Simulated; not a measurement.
Single-point calculation, with input and output: TaRu

- system: TaRu (Pm-3m, 2 atoms in the cell)
- method: DFT PBE, scalar-relativistic, plane waves, PAW, no spin polarisation

The structure derives from an entry of the Crystallography Open Database. Figures and captions count atoms from 1; the log counts them from 0 in places.

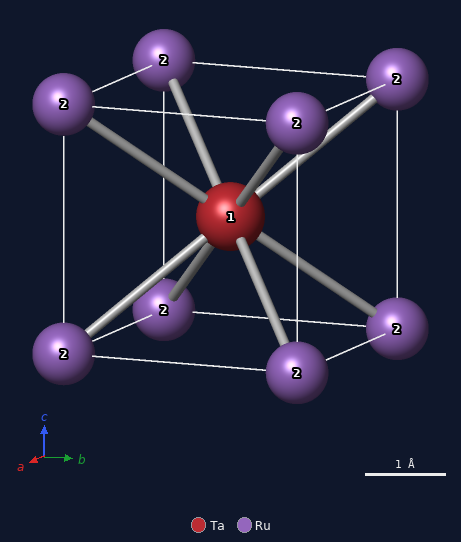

The structure (ball-and-stick view of the cell of the calculation, seen slightly off an axis; atoms are numbered from 1 in the order of the input).

Key numbers:

```tsv
quantity	value
outcome	converged
space group (tolerance 0.01 Å)	Pm-3m (221)
electrons treated	29
free energy	−15811.4957 eV
Fermi energy	21.053 eV
gap on the k-point mesh	none (metallic)
pressure	−3.09 GPa
largest force (length of the vector)	under 0.001 eV/Å
hardware	2 threads of Arm Neoverse V2, 24 GiB of memory available, shared host
wall time	0.95 s (CPU time 1.3 s)
peak memory	0.28 GiB
```

Notes:

Spin–orbit coupling is left out, which matters for Ta.

The input:
```yaml
crystal:
  lattice:
    - [3.1870013061, 0.0, 0.0]
    - [0.0, 3.1870013061, 0.0]
    - [0.0, 0.0, 3.1870013061]
  atoms:
    - { symbol: Ta, position: [0.5, 0.5, 0.5] }
    - { symbol: Ru, position: [0.0, 0.0, 0.0] }
basis:
  ecutwfc: 420
kpoints:
  mp_grid: { grid: [6, 6, 6] }
hamiltonian:
  xc: pbe
scf:
  occupations: { method: gaussian, width: 0.1 }
output:
  forces: true
  stress: true
  eigenvalues: true
```

Run as:
```bash
dft run input.yaml --threads 2 --pin off --max-ram 5120MiB --backend cpu --events-out ev --progress --plain --runs-dir out
```

What the program printed:
```
Engine: dft, aarch64-unknown-linux-gnu
Pseudopotentials: kind: paw
Pseudopotential: Ta, paw, valence charge 13, recommended cutoff 420 eV (normal), Ta.paw
Pseudopotential: Ru, paw, valence charge 16, recommended cutoff 420 eV (normal), Ru.paw
Functional definition: PBE
  parameter kappa = 0.804
  parameter beta = 0.06672455060314922
  exchange = pbe_x(kappa = kappa, mu = beta*pi^2/3)
  correlation = pbe_c(beta = beta)
Crystal: 2 atoms, lattice volume = 32.370 Å³
Basis set: ecut = 420 eV, 619 PW (Γ), exchange–correlation on 48×48×48 points (8 copies of the dense FFT grid, shifted against one another)
Bands: 19, of which v1, the nominal top of the filled ones, is band 15 counted from 1 (14 counted from 0)
Symmetry: 48 space group operations
Space group: Pm-3m (ITA 221), of the structure as read, at distance tolerance 3.2e-5 Å
k-points: 20 of 216
Non-local potential: Ta, projectors of the file, l = 0: 3, l = 1: 2, l = 2: 2, l = 3: 1
Non-local potential: Ru, projectors of the file, l = 0: 3, l = 1: 2, l = 2: 2, l = 3: 1
PAW form: soft (Blöchl's): semilocal exchange-correlation on the pseudo side does not see the compensation charge
PAW one-centre angular grid: Ta, 590 points (default); XC on 64 Gauss nodes
PAW one-centre angular grid: Ru, 590 points (default); XC on 64 Gauss nodes
Initial density: superposition of atomic densities (neutral atoms: chi_scale 0, normalization atom), corrected by the library's trained network
Initial wavefunctions: pseudopotential atomic-orbital guess
Functional: x = pbe(κ = 0.804, μ = 0.2195149727645171), c = pbe(β = 0.06672455060314922)
SCF iter   1: F=—  HF=-15811.494734 eV  |F-HF|=—  |Δ(HF+E_count)|=         —  Δρ=3.67e-3  dr2=1.35e-3  ethr=1.77e-3  ⟨swp⟩=5.2  Hψ=1586  notcnv=0
preconditioner: auto → none  [metal: Δε(μ)=0.046 eV  Ē_g=5.425 eV  σ=0.100 eV  W_gap=0.25  n_scr=6 (ndim 8)  ℏωp=23.5 eV  f_vac=0.000  D(μ)=3.62/eV (n_scr^D=56)  sad-step TF]
SCF iter   2: F=—  HF=-15811.495623 eV  |F-HF|=—  |Δ(HF+E_count)|=   8.89e-4  Δρ=2.05e-3  dr2=4.37e-4  ethr=4.65e-6  ⟨swp⟩=2.0  Hψ=792  notcnv=0
SCF iter   3: F=—  HF=-15811.495664 eV  |F-HF|=—  |Δ(HF+E_count)|=   4.08e-5  Δρ=2.52e-4  dr2=1.29e-5  ethr=1.51e-6  ⟨swp⟩=1.1  Hψ=405  notcnv=0
SCF iter   4: F=—  HF=-15811.495653 eV  |F-HF|=—  |Δ(HF+E_count)|=   1.08e-5  Δρ=1.02e-4  dr2=3.03e-6  ethr=4.45e-8  ⟨swp⟩=2.0  Hψ=676  notcnv=0
SCF iter   5: F=—  HF=-15811.495653 eV  |F-HF|=—  |Δ(HF+E_count)|=   1.23e-7  Δρ=3.44e-5  dr2=1.95e-7  ethr=1.05e-8  ⟨swp⟩=1.1  Hψ=388  notcnv=0
SCF iter   6: F=-15811.495653 eV  HF=-15811.495653 eV  |F-HF|=1.98e-8  |Δ(HF+E_count)|=   3.38e-8  Δρ=1.57e-5  dr2=2.74e-8  ethr=3.45e-10  ⟨swp⟩=4.5  Hψ=1200  notcnv=0
SCF 1 converged in 6 iterations: F = -15811.495653 eV  dr2 = 2.74e-8
  greatest PAW one-centre occupation: 0.999 electrons in one spin orbital (limit 2), on the Ta atom at site 0 (counted from 0), in its partial waves of l = 0
```

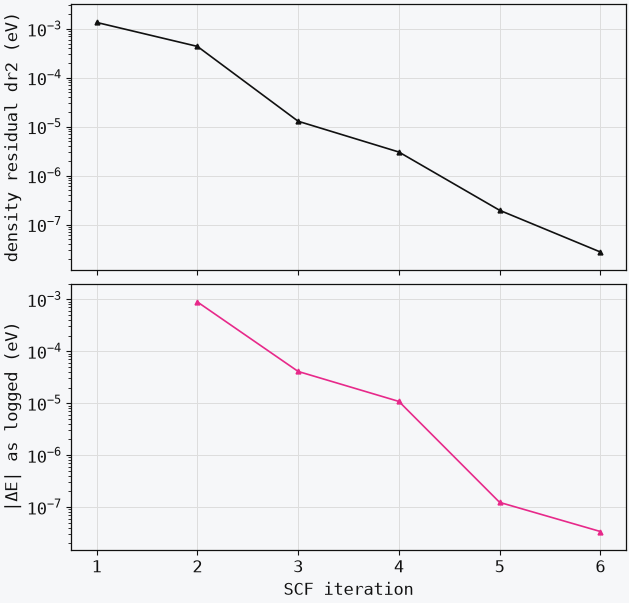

Convergence of the self-consistent field: density residual dr2 and size of the energy change against the SCF iteration. The residual falls at every step.

```
SCF converged after 6 iterations
Free energy (F): -15811.495653 eV
Harris-Foulkes:  -15811.495653 eV  (|F-HF|=1.98e-8)
Internal energy: -15811.477416 eV  (E = F + TS)
E sigma→0 (E₀):  -15811.486535 eV
Entropy (-TS):   -0.018237 eV (-9.119 meV/atom)
Fermi energy:    21.053006 eV
--- Per-component energies (eV) ---
  E_band       = -187.233584
  E_kinetic    = 878.951875
  E_local      = -1961.770710  (includes V_loc(G=0)·N_el)
  E_nonlocal   = 357.263757
  E_hartree    = 657.896965
  E_xc         = -408.745496
  E_vxc        = -442.878449  (∫ρ·V_xc dr)
  E_paw        = -11857.254021  (= ΣΔE_a)
  E_vpaw       = -334.588141  (= ΣTr[D̂ρ^β])
  E_aug_tail   = -0.000057  (compensation charges beyond the density's cutoff)
  E_ewald      = -3477.819729
  E_smearing   = -0.018237  (= −TS)
  E_closure    = 0.000000  (closes the sum)
  Σ components = -15811.495653   (vs F -15811.495653, Δ=0.00e0)
--- Forces (eV/Å), atoms counted from 1 ---
  atom   1  Ta     0.00000000     0.00000000     0.00000000
  atom   2  Ru     0.00000000     0.00000000     0.00000000
  max |Σ_I F_I| component: 1.30e-29 eV/Å
--- Stress (GPa, compression-positive) ---
       -3.086267       0.000000       0.000000
        0.000000      -3.086267       0.000000
        0.000000       0.000000      -3.086267
  P = ⅓ Tr σ = -3.0863 GPa (-30.863 kbar)
--- Band table (eV; the first three rows and the last of 20) ---
  k-point 0: bands = ["-52.0667", "-47.5613", "-22.0451", "-22.0451", "-22.0451", "-13.9087", "-13.9087", "-13.9087", "12.3216", "15.2902", "15.2902", "18.7524", "18.7524", "18.7524", "22.0821", "22.0821", "25.0845", "25.0845", "25.0845"]
  k-point 1: bands = ["-52.0645", "-47.5592", "-22.0678", "-22.0409", "-22.0409", "-13.9898", "-13.9087", "-13.9087", "12.9161", "15.5924", "15.7210", "18.7078", "18.7078", "18.9456", "21.4221", "22.3009", "23.5942", "23.5942", "24.6905"]
  k-point 2: bands = ["-52.0602", "-47.5550", "-22.1125", "-22.0323", "-22.0323", "-14.1485", "-13.9086", "-13.9086", "14.4517", "16.4434", "16.5120", "18.6932", "18.6932", "19.4131", "19.9284", "21.8143", "21.8143", "22.3738", "23.8457"]
  k-point 19: bands = ["-52.0450", "-47.5280", "-22.1193", "-22.1193", "-22.1193", "-14.1682", "-14.1682", "-14.1682", "17.3700", "17.3700", "17.3700", "18.1802", "18.1802", "18.1802", "20.8087", "20.8087", "25.3017", "25.3017", "28.0352"]
```

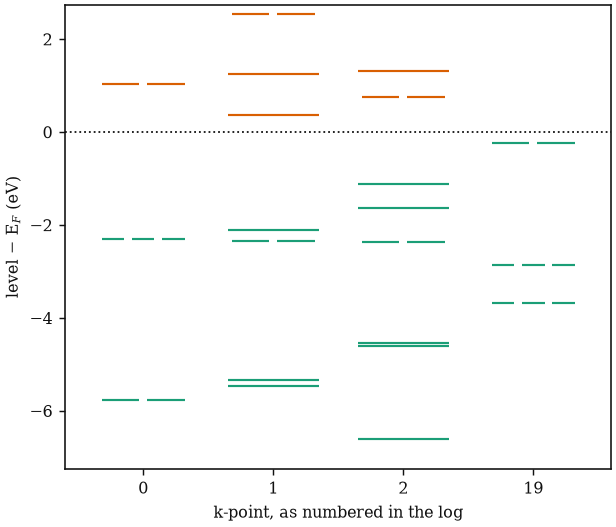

Kohn–Sham levels near the Fermi level (dotted) at the few k-points that the log prints; levels within 0.02 eV of each other stand side by side. The system is metallic on the full mesh.
